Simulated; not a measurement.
## GdCu2C2 (model structure): convergence and level of theory in optics

How far do the settings move the optical read-outs of GdCu2C2 (model structure)? The cell was made here by substitution or stacking, whether or not such a phase is known. It was built so: All Au replaced by Cu and Si replaced by C in the I4/mmm structure of GdSi2Au2.

Calculated with an electronic-structure code; DFT, PBE, plane-wave PAW, default files, scalar-relativistic, independent-particle optical response without local fields.

## (1) Starting point

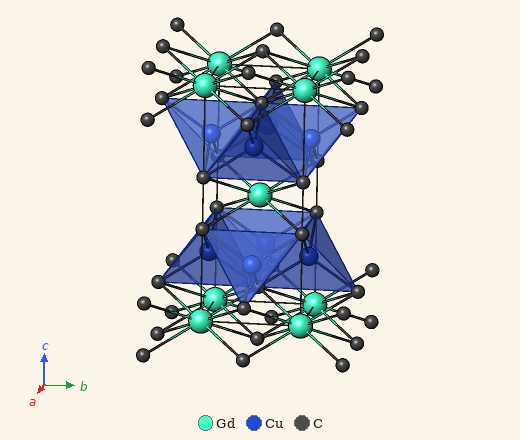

The cell as given, slightly off an axis (gadolinium teal, copper blue, carbon dark grey). This picture shows the conventional cell, with its axes. Some periodic images of atoms are drawn too.

## (2) Relaxation

The structure was built or cut out here, so it is relaxed before any spectrum is computed.

This step: DFT, PBE, plane-wave PAW, default files, scalar-relativistic, relaxation.

The input, input.yaml:

```yaml
crystal:
  lattice:
    - [-1.90566043, 1.90566043, 4.56527613]
    - [1.90566043, -1.90566043, 4.56527613]
    - [1.90566043, 1.90566043, -4.56527613]
  atoms:
    - { symbol: Gd, position: [0.0, 0.0, 0.0], spin: 7.0 }
    - { symbol: Cu, position: [0.25, 0.75, 0.5], spin: 0.6 }
    - { symbol: Cu, position: [0.75, 0.25, 0.5], spin: 0.6 }
    - { symbol: C, position: [0.61, 0.61, 0.0] }
    - { symbol: C, position: [0.39, 0.39, 0.0] }
magnetization:
  spin_polarized: true
kpoints:
  mp_grid: { grid: [8, 8, 8] }
scf:
  occupations: { method: fermi_dirac, width: 0.05 }
hamiltonian:
  xc: pbe
  pseudopotentials: { kind: paw }
output:
  forces: true
  stress: true
relax:
  f_tol: 0.02
  max_steps: 50
  cell: {}
```

Command:

```console
$ dft run input.yaml --threads 2 --pin off --max-ram 5120MiB --backend cpu --events-out ev --progress --plain --runs-dir out
```

Numbers of over 12 decimals in the logs are rounded to 6 here.

Output:

```text
Engine: dft, aarch64-unknown-linux-gnu
Pseudopotentials: kind: paw
Pseudopotential: Gd, paw, valence charge 18, recommended cutoff 420 eV (normal), Gd.paw
Pseudopotential: Cu, paw, valence charge 19, recommended cutoff 420 eV (normal), Cu.paw
Pseudopotential: C, paw, valence charge 4, recommended cutoff 420 eV (normal), C.paw
Functional definition: PBE
[...]
cell:  # Å, volume = 57.2399 Å³
    - [-1.809659, 1.809659, 4.369639]
    - [1.809659, -1.809659, 4.369639]
    - [1.809659, 1.809659, -4.369639]
  atoms:
    - { symbol: Gd, position: [9.119571793227627e-19, 9.119571793227625e-19, 0] }
    - { symbol: Cu, position: [0.250000, 0.75, 0.5] }
    - { symbol: Cu, position: [0.75, 0.250000, 0.5] }
    - { symbol: C, position: [0.585959, 0.585959, 0] }
    - { symbol: C, position: [0.414041, 0.414041, 0] }
[key lines of the parts left out:]
SCF converged after 8 iterations
Magnetization: 6.8941 μB (35.4470 up, 28.5530 down)
Free energy (F): -23083.168331 eV
Fermi energy:    17.301994 eV
P = ⅓ Tr σ = -0.0060 GPa (-0.060 kbar)
```

Wall time 2.1 min (2 threads of Arm Neoverse V1, shared host); peak memory 0.57 GiB; 4.1 min of CPU time.

Relaxation path:

| step | energy less that of the first step (eV) | largest force component (eV/Å) | pressure (GPa) | volume (Å³) |
| --- | --- | --- | --- | --- |
| 1 | 0.0000 | 1.2459 | -18.49 | 66.32 |
| 2 | -0.8520 | 1.6666 | -4.93 | 58.23 |
| 3 | -1.0547 | 1.2591 | 14.72 | 53.33 |
| 4 | -1.1578 | 1.2162 | -0.68 | 56.80 |
| 5 | -1.2375 | 0.1393 | 0.28 | 57.08 |
| 6 | -1.2383 | 0.0025 | 0.05 | 57.26 |
| 7 | -1.2382 | 0.0000 | 0.00 | 57.28 |
| 8* | -1.2295 | 0.0024 | -0.11 | 57.28 |
| 9 | -1.2296 | 0.0001 | -0.01 | 57.24 |
| 10* | -1.2295 | 0.0001 | -0.01 | 57.24 |

Relaxation steps marked * repeat the geometry before them on a plane-wave basis chosen anew for their cell, so energy and pressure can jump there.

The run keeps the 16 symmetry operations that it works with, so distortions that break them were not tested.

| conventional cell, symmetrised | before | after | change |
| --- | --- | --- | --- |
| a (Å) | 3.811 | 3.619 | -5.0 % |
| b (Å) | 3.811 | 3.619 | -5.0 % |
| c (Å) | 9.131 | 8.739 | -4.3 % |
| volume (Å³/atom) | 13.26 | 11.45 | -13.7 % |

The atoms that moved most (Å, as changes of fractional coordinates times the final cell):

| atom | dx | dy | dz | length |
| --- | --- | --- | --- | --- |
| C4 | 0.000 | 0.000 | -0.210 | 0.210 |
| C5 | 0.000 | 0.000 | 0.210 | 0.210 |

Final coordinates:

```cif
data_structure
_symmetry_space_group_name_H-M 'P 1'
_symmetry_Int_Tables_number 1
_cell_length_a 5.0639
_cell_length_b 5.0639
_cell_length_c 5.0639
_cell_angle_alpha 138.123
_cell_angle_beta 138.123
_cell_angle_gamma 60.714
_cell_volume 57.24
loop_
_atom_site_label
_atom_site_type_symbol
_atom_site_fract_x
_atom_site_fract_y
_atom_site_fract_z
_atom_site_occupancy
Gd1 Gd 0.00000 0.00000 0.00000 1
Cu2 Cu 0.25000 0.75000 0.50000 1
Cu3 Cu 0.75000 0.25000 0.50000 1
C4 C 0.58596 0.58596 0.00000 1
C5 C 0.41404 0.41404 0.00000 1
```

The relaxation ends with a largest force component of 1.3e-4 eV/Å and a pressure of -0.01 GPa.

## (3) Spectrum

With the density converged, the vertical transitions are summed over the zone.

This step: DFT, PBE, plane-wave PAW, default files, scalar-relativistic, independent-particle optical response without local fields.

The input, input.yaml:

```yaml
crystal:
  lattice:
    - [-1.8096587089, 1.8096587089, 4.3696393236]
    - [1.8096587089, -1.8096587089, 4.3696393236]
    - [1.8096587089, 1.8096587089, -4.3696393236]
  atoms:
    - { symbol: Gd, position: [0.0, 0.0, 0.0], spin: 7.0 }
    - { symbol: Cu, position: [0.25, 0.75, 0.5], spin: 0.6 }
    - { symbol: Cu, position: [0.75, 0.25, 0.5], spin: 0.6 }
    - { symbol: C, position: [0.5859588294, 0.5859588294, 0.0] }
    - { symbol: C, position: [0.4140411706, 0.4140411706, 0.0] }
magnetization:
  spin_polarized: true
kpoints:
  mp_grid: { grid: [11, 11, 11] }
scf:
  occupations: { method: fermi_dirac, width: 0.1 }
hamiltonian:
  xc: pbe
  pseudopotentials: { kind: paw }
output:
  optics:
    e_range: [0, 25]
    de: 0.05
    sigma: 0.15
    drude_damping: 0.1
    nscf_kmesh: { grid: [13, 13, 13] }
    bands: auto
```

Output:

```text
[...]
Crystal: 5 atoms, lattice volume = 57.240 Å³
Basis set: ecut = 420 eV, 1083 PW (Γ)
Bands: 44, of which v1, the nominal top of the filled ones, is band 32 counted from 1 (31 counted from 0)
[...]
k-points: 126 of 1331
[...]
SCF 1 converged in 19 iterations: F = -23083.180115 eV  dr2 = 7.73e-13
[...]
SCF converged after 19 iterations
Magnetization: 6.9069 μB (35.4535 up, 28.5465 down)
[...]
Free energy (F): -23083.180115 eV
[...]
Fermi energy:    17.262644 eV
[...]
(head of the table of spectra)
# intraband_term = drude
# n_periodic_directions = 3
# eps1_interband_at_0(xx yy zz xy xz yz) = 29.252235 29.252235 32.412382 -0.000000 -0.000000 -0.000000
# eps1_interband_at_0_completed(xx yy zz) = 29.286908 29.286908 32.446912
# k_sum = mesh_cells
# eps2_relative_error = 0.0047
# drude_weight_relative_error = 0.0076
# eps1_interband_at_0_relative_error = 0.0084
# f_sum_interband_n_eff(xx yy zz) = 38.280110 38.280110 38.371841
# f_sum_interband_n_eff_momentum_only(xx yy zz) = 30.355826 30.355826 30.700913
# fermi_ev = 17.270482
# fermi_mp_grid = 13 13 13
# fermi_mp_shift = 0 0 0
# occupation_method = fermi_dirac
# smearing_width_ev = 1e-1
# drude_damping_ev = 1e-1
# drude_plasma_energy_squared_ev2(xx yy zz xy xz yz) = 23.528612 23.528612 21.565698 0.000000 0.000000 -0.000000
# drude_plasma_energy_ev(xx yy zz) = 4.850630 4.850630 4.643888
# f_sum_intraband_n_eff(xx yy zz) = 0.976744 0.976744 0.895257
# f_sum_n_eff(xx yy zz) = 39.256854 39.256854 39.267098 of n_electrons = 64.000000
```

Elapsed: 14 min, on 2 threads; peak memory 3.2 GiB; 24 min of CPU time.

This step gave:

- magnetization: 6.907 μB
- absolute magnetization: 7.083 μB
- site moments: 6.841, -8.63e-4, -8.63e-4, -0.02061, -0.02061 μB
- main peak of the optical conductivity above 1 eV, first axis: 9.836 eV
- centre of weight of the strongest loss peak in the window: 16.78 eV
- Drude plasma energy, first axis: 4.851 eV
- bands summed: 135
- spectra valid up to: 68.4862 eV
- program's estimate of the k-sum error in Im epsilon: 0.47 %
- electrons in the f-sum: 39.26

The Im ε has structure finer than the step of the table below, so its rows give means over 2 eV, whole bins alone (the curve runs from 0.3 to 25 eV). Peaks (eV: height): E ∥ x or y 3.8: 11.9; E ∥ z 1.0: 27.6, 6.8: 11.3.

Table of Im ε by photon energy; means over each step:

| photon energy (eV) | E ∥ x or y | E ∥ z |
| --- | --- | --- |
| 2 | 9.10 | 16.1 |
| 4 | 9.76 | 6.48 |
| 6 | 6.64 | 9.51 |
| 8 | 5.91 | 6.80 |
| 10 | 5.47 | 3.67 |
| 12 | 2.24 | 2.04 |
| 14 | 1.16 | 1.59 |
| 16 | 0.855 | 1.22 |
| 18 | 0.626 | 0.906 |
| 20 | 0.782 | 0.729 |
| 22 | 0.912 | 1.14 |
| 24 | 1.27 | 1.37 |

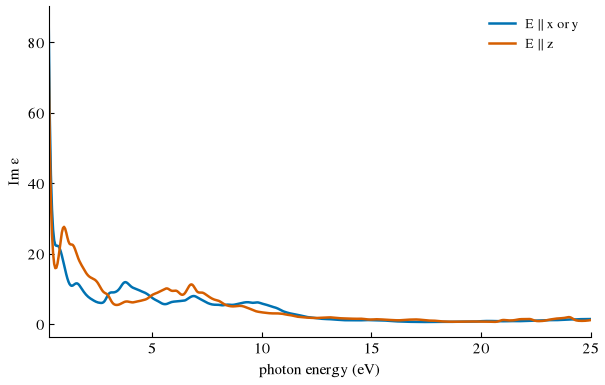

Im ε against photon energy.

## (4) Functional PBEsol

Another local or semilocal functional on the same cell shows how much of the result is the choice of functional.

This step: DFT, PBEsol, plane-wave PAW, default files, scalar-relativistic, independent-particle optical response without local fields.

Changes to input.yaml since step 3:

```diff
@@ -18,3 +18,3 @@
 hamiltonian:
-  xc: pbe
+  xc: pbesol
   pseudopotentials: { kind: paw }
```

Output:

```text
[...]
Crystal: 5 atoms, lattice volume = 57.240 Å³
Basis set: ecut = 420 eV, 1083 PW (Γ)
Bands: 44, of which v1, the nominal top of the filled ones, is band 32 counted from 1 (31 counted from 0)
[...]
k-points: 126 of 1331
[...]
SCF 1 converged in 18 iterations: F = -22897.999084 eV  dr2 = 6.47e-12
[...]
SCF converged after 18 iterations
Magnetization: 6.9069 μB (35.4535 up, 28.5465 down)
[...]
Free energy (F): -22897.999084 eV
[...]
Fermi energy:    17.100976 eV
[...]
(head of the table of spectra)
# intraband_term = drude
# n_periodic_directions = 3
[...]
# eps1_interband_at_0_completed(xx yy zz) = 29.404225 29.404225 33.260896
# k_sum = mesh_cells
# eps2_relative_error = 0.0045
# drude_weight_relative_error = 0.0074
# eps1_interband_at_0_relative_error = 0.0089
# f_sum_interband_n_eff(xx yy zz) = 38.294100 38.294100 38.392650
# f_sum_interband_n_eff_momentum_only(xx yy zz) = 30.385749 30.385749 30.732169
# fermi_ev = 17.108547
# fermi_mp_grid = 13 13 13
# fermi_mp_shift = 0 0 0
# occupation_method = fermi_dirac
# smearing_width_ev = 1e-1
# drude_damping_ev = 1e-1
[...]
# drude_plasma_energy_ev(xx yy zz) = 4.877026 4.877026 4.663488
# f_sum_intraband_n_eff(xx yy zz) = 0.987403 0.987403 0.902830
# f_sum_n_eff(xx yy zz) = 39.281503 39.281503 39.295480 of n_electrons = 64.000000
```

Elapsed: 13 min, on 2 threads; peak memory 3.2 GiB.

This step gave:

```
absolute magnetization                                       : 7.075 μB
site moments                                                 : 6.838, -9.91e-5, -9.91e-5, -0.02015, -0.02015 μB
main peak of the optical conductivity above 1 eV, first axis : 9.820 eV
centre of weight of the strongest loss peak in the window    : 16.81 eV
Drude plasma energy, first axis                              : 4.877 eV
spectra valid up to                                          : 68.4152 eV
program's estimate of the k-sum error in Im epsilon          : 0.45 %
electrons in the f-sum                                       : 39.28
```

The Im ε, E ∥ x or y has structure finer than the step of the table below, so its rows give means over 2 eV, whole bins alone (the curve runs from 0.3 to 25 eV). Peaks (eV: height): base run 3.8: 11.9; functional PBEsol 3.8: 11.9.

The runs together, line E ∥ x or y. Im ε, E ∥ x or y against photon energy; means over each step:

| photon energy (eV) | base run | functional PBEsol |
| --- | --- | --- |
| 2 | 9.10 | 9.27 |
| 4 | 9.76 | 9.81 |
| 6 | 6.64 | 6.72 |
| 8 | 5.91 | 5.96 |
| 10 | 5.47 | 5.50 |
| 12 | 2.24 | 2.24 |
| 14 | 1.16 | 1.16 |
| 16 | 0.855 | 0.857 |
| 18 | 0.626 | 0.628 |
| 20 | 0.782 | 0.788 |
| 22 | 0.912 | 0.923 |
| 24 | 1.27 | 1.28 |

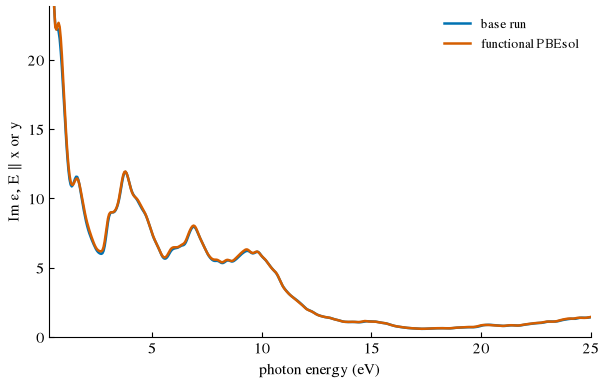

Im ε, E ∥ x or y, plotted against photon energy.

The conductivity's main peak above 1 eV hardly moves (9.836 to 9.820 eV), the Drude plasma energy along the first axis goes from 4.85 to 4.88 eV and the centre of weight of the strongest loss peak stays at 16.8 eV, at about the same cost.

## (5) Cutoff, 250 eV

The geometry of step 3 again, with the cutoff changed.

A check of the basis size.

This step: DFT, PBE, plane-wave PAW, default files, scalar-relativistic, independent-particle optical response without local fields.

Changes to input.yaml since step 4:

```diff
@@ -18,4 +18,6 @@
 hamiltonian:
-  xc: pbesol
+  xc: pbe
   pseudopotentials: { kind: paw }
+basis:
+  ecutwfc: 250
 output:
```

A lower cutoff is cheaper; the question is how far the property drifts.

Output:

```text
Warning: basis.ecutwfc = 250 eV is below the records' recommended 420 eV, and the density's cutoff is lower with it unless basis.ecutrho_ratio is high enough to keep the records' density cutoff: compare with a run at a higher cutoff
[...]
Crystal: 5 atoms, lattice volume = 57.240 Å³
Basis set: ecut = 250 eV, 543 PW (Γ)
Bands: 44, of which v1, the nominal top of the filled ones, is band 32 counted from 1 (31 counted from 0)
[...]
k-points: 126 of 1331
[...]
SCF 1 converged in 18 iterations: F = -23075.144113 eV  dr2 = 3.37e-13
[...]
SCF converged after 18 iterations
Magnetization: 6.7765 μB (35.3883 up, 28.6117 down)
[...]
Free energy (F): -23075.144113 eV
[...]
Fermi energy:    17.005786 eV
[...]
(head of the table of spectra)
# intraband_term = drude
# n_periodic_directions = 3
[...]
# eps1_interband_at_0_completed(xx yy zz) = 31.553942 31.553942 30.894026
# k_sum = mesh_cells
# eps2_relative_error = 0.0044
# drude_weight_relative_error = 0.0057
# eps1_interband_at_0_relative_error = 0.0151
# f_sum_interband_n_eff(xx yy zz) = 38.132900 38.132900 38.225697
# f_sum_interband_n_eff_momentum_only(xx yy zz) = 29.828403 29.828403 30.126710
# fermi_ev = 17.005261
# fermi_mp_grid = 13 13 13
# fermi_mp_shift = 0 0 0
# occupation_method = fermi_dirac
# smearing_width_ev = 1e-1
# drude_damping_ev = 1e-1
[...]
# drude_plasma_energy_ev(xx yy zz) = 4.483693 4.483693 4.272695
# f_sum_intraband_n_eff(xx yy zz) = 0.834557 0.834557 0.757859
# f_sum_n_eff(xx yy zz) = 38.967457 38.967457 38.983555 of n_electrons = 64.000000
```

Run time: 9.4 min. Hardware: 2 threads; peak memory 3.3 GiB; 15 min of CPU time.

Read-outs, printed or worked out from the files:

| Property | Result |
| --- | --- |
| magnetization | 6.777 μB |
| absolute magnetization | 6.941 μB |
| site moments | 6.724, 0.002694, 0.002694, -0.02010, -0.02010 μB |
| main peak of the optical conductivity above 1 eV, first axis | 10.14 eV |
| centre of weight of the strongest loss peak in the window | 16.63 eV |
| Drude plasma energy, first axis | 4.484 eV |
| spectra valid up to | 69.5344 eV |
| program's estimate of the k-sum error in Im epsilon | 0.44 % |
| electrons in the f-sum | 38.97 |

The Im ε, E ∥ x or y has structure finer than the step of the table below, so its rows give means over 2 eV, whole bins alone (the curve runs from 0.3 to 25 eV). Peaks (eV: height): base run 3.8: 11.9; cutoff, 250 eV 1.4: 23.3, 4.0: 11.4.

The runs together, line E ∥ x or y. The Im ε, E ∥ x or y by photon energy; means over each step:

| photon energy (eV) | base run | cutoff, 250 eV |
| --- | --- | --- |
| 2 | 9.10 | 11.2 |
| 4 | 9.76 | 8.81 |
| 6 | 6.64 | 6.13 |
| 8 | 5.91 | 5.82 |
| 10 | 5.47 | 5.36 |
| 12 | 2.24 | 2.38 |
| 14 | 1.16 | 1.11 |
| 16 | 0.855 | 0.884 |
| 18 | 0.626 | 0.600 |
| 20 | 0.782 | 0.780 |
| 22 | 0.912 | 0.900 |
| 24 | 1.27 | 1.28 |

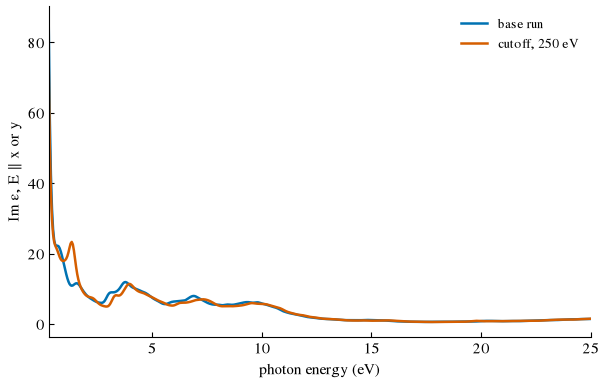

Im ε, E ∥ x or y, plotted against photon energy.

The conductivity's main peak above 1 eV goes from 9.84 to 10.1 eV, the Drude plasma energy along the first axis goes from 4.85 to 4.48 eV and the centre of weight of the strongest loss peak goes from 16.8 to 16.6 eV, in 69 % of the base run's time.

## (6) Functional LDA

Against step 3, at the same geometry, the functional changes.

This step: DFT, LDA, plane-wave PAW, default files, scalar-relativistic, independent-particle optical response without local fields.

Changes to input.yaml since step 5:

```diff
@@ -18,6 +18,4 @@
 hamiltonian:
-  xc: pbe
+  xc: lda
   pseudopotentials: { kind: paw }
-basis:
-  ecutwfc: 250
 output:
```

Total energies of two functionals don't compare.

Output:

```text
[...]
Crystal: 5 atoms, lattice volume = 57.240 Å³
Basis set: ecut = 420 eV, 1083 PW (Γ)
Bands: 44, of which v1, the nominal top of the filled ones, is band 32 counted from 1 (31 counted from 0)
[...]
k-points: 126 of 1331
[...]
SCF 1 converged in 19 iterations: F = -22723.356117 eV  dr2 = 5.43e-13
[...]
SCF converged after 19 iterations
Magnetization: 6.8928 μB (35.4464 up, 28.5536 down)
[...]
Free energy (F): -22723.356117 eV
[...]
Fermi energy:    16.881372 eV
[...]
(head of the table of spectra)
# intraband_term = drude
# n_periodic_directions = 3
[...]
# eps1_interband_at_0_completed(xx yy zz) = 29.888551 29.888551 33.146864
# k_sum = mesh_cells
# eps2_relative_error = 0.0048
# drude_weight_relative_error = 0.0063
# eps1_interband_at_0_relative_error = 0.0087
# f_sum_interband_n_eff(xx yy zz) = 38.370020 38.370020 38.464457
# f_sum_interband_n_eff_momentum_only(xx yy zz) = 30.460307 30.460307 30.803007
# fermi_ev = 16.887802
# fermi_mp_grid = 13 13 13
# fermi_mp_shift = 0 0 0
# occupation_method = fermi_dirac
# smearing_width_ev = 1e-1
# drude_damping_ev = 1e-1
[...]
# drude_plasma_energy_ev(xx yy zz) = 4.824400 4.824400 4.613559
# f_sum_intraband_n_eff(xx yy zz) = 0.966209 0.966209 0.883602
# f_sum_n_eff(xx yy zz) = 39.336229 39.336229 39.348058 of n_electrons = 64.000000
```

Run time: 13 min. Hardware: 2 threads; peak memory 3.2 GiB; 23 min of CPU time.

Read-outs, printed or worked out from the files:

```
magnetization                                                : 6.893 μB
absolute magnetization                                       : 7.044 μB
site moments                                                 : 6.819, 0.001158, 0.001158, -0.01879, -0.01879 μB
main peak of the optical conductivity above 1 eV, first axis : 9.805 eV
centre of weight of the strongest loss peak in the window    : 16.79 eV
Drude plasma energy, first axis                              : 4.824 eV
spectra valid up to                                          : 68.3625 eV
program's estimate of the k-sum error in Im epsilon          : 0.48 %
electrons in the f-sum                                       : 39.34
```

The Im ε, E ∥ x or y has structure finer than the step of the table below, so its rows give means over 2 eV, whole bins alone (the curve runs from 0.3 to 25 eV). Peaks (eV: height): base run 3.8: 11.9; functional LDA 3.8: 11.8.

The runs together, line E ∥ x or y. Table of Im ε, E ∥ x or y by photon energy; means over each step:

| photon energy (eV) | base run | functional LDA |
| --- | --- | --- |
| 2 | 9.10 | 9.59 |
| 4 | 9.76 | 9.67 |
| 6 | 6.64 | 6.69 |
| 8 | 5.91 | 6.02 |
| 10 | 5.47 | 5.47 |
| 12 | 2.24 | 2.21 |
| 14 | 1.16 | 1.15 |
| 16 | 0.855 | 0.845 |
| 18 | 0.626 | 0.612 |
| 20 | 0.782 | 0.781 |
| 22 | 0.912 | 0.933 |
| 24 | 1.27 | 1.28 |

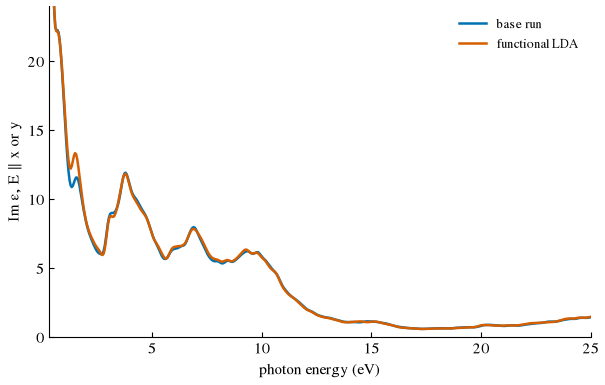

Im ε, E ∥ x or y, plotted against photon energy.

The conductivity's main peak above 1 eV goes from 9.84 to 9.80 eV, the Drude plasma energy along the first axis goes from 4.85 to 4.82 eV and the centre of weight of the strongest loss peak stays at 16.8 eV, at about the same cost.

[end of part 1 of 2]

[Logs are printed without paths, hosts, clocks, repeated set-up lines and the standing remarks that a program may print on its own settings, such as how far it seeks lower states.]

[Hosts, paths, dates, database ids (printed as entryN), source tags and the programs' standing remarks are cut or masked in the printed files.]
